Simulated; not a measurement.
System: NbS2Cl2 (layers cut from the bulk crystal).

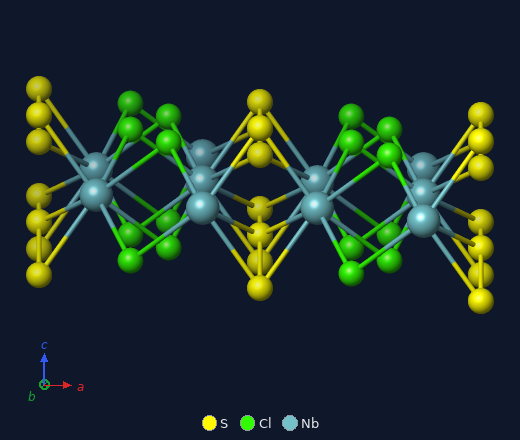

The structure (sulfur yellow, chlorine green, niobium teal). Bonds to atoms that aren't drawn are left out. 2×2×1 cells are drawn. Some periodic images of atoms are drawn too.

The cell holds 10 atoms: 4 S, 4 Cl and 2 Nb. Cell: a = 6.356 Å, b = 6.238 Å, c = 31.300 Å, α = 90.0°, β = 90.0°, γ = 119.4°. It derives from NbS2Cl2. Vacuum lies along c.

```xyz
10
Lattice="6.3564 0.0184 0.0000 -3.0769 5.4266 0.0000 0.0000 0.0000 31.3000" Properties=species:S:1:pos:R:3
S     5.8914    0.8386   13.6155
Cl    2.5666    0.1175   14.2016
Cl    1.8609    3.3029   14.2016
S     5.0742    2.2797   14.7764
Nb    1.6490    5.4086   15.6500
Nb    0.8684    1.3804   15.6500
S     3.7996    4.5278   16.5236
Cl    0.6566    3.4861   17.0984
Cl    3.0277    1.2449   17.0984
S     6.0593    0.5423   17.6845
```

The structure was relaxed with PBE-D3(BJ). The runs that relaxed it are not among those shown.

Gaps computed with an electronic-structure code without a self-energy: PBE 1.64 eV and HSE06 2.67 eV.

**Question.** Estimate the G0W0@PBE gap with 3×3×1 mesh, 868 empty bands, screening to 50 eV, PAW set soft_1 files.

About 3.27 eV: on its mesh the run moves the gap from 1.70 eV by +1.63 eV, and the mesh misses the edges by 0.06 eV. Among the scalar-relativistic levels given, HSE06 is nearest (−0.60 eV). Bands and cutoff are finite, so the gap is not at the basis limit. The miss can reach some tenths of an eV and take either sign; the mesh is an error of its own. The mesh in the plane is coarse for a sheet; gap and any exciton binding can still move on denser ones. The many-body steps are scalar-relativistic: spin-orbit coupling is not in them.

Wall times of the underlying runs (NbS2Cl2, 10 atoms, k-mesh 3×3×1, cutoff 420 eV), all on 4 threads of Arm Neoverse V1, shared host:

| run | level | empty bands | screening cutoff | frequencies | wall time |
| --- | --- | --- | --- | --- | --- |
| SCF and bands | PBE | – | – | – | 18 s |
| G0W0 | PBE | 868 | 50 eV | contour deformation | 9.1 min |
| SCF and bands | HSE06 | – | – | – | 8.2 min |

[Paths, hosts, dates, memory and timing lines, banners, echoed tables and standing remarks are left out of the program output.]

[Logs are printed without paths, hosts, clocks, repeated set-up lines and the standing remarks that a program may print on its own settings, such as how far it seeks lower states.]

[Runs of the session that timed out or met a known fault of the program may be left out.]

[Cells called generated may have been cut or substituted from an entry of the Crystallography Open Database or the Materials Project.]

[Hosts, paths, dates, database ids (printed as entryN), source tags and the programs' standing remarks are cut or masked in the printed files.]
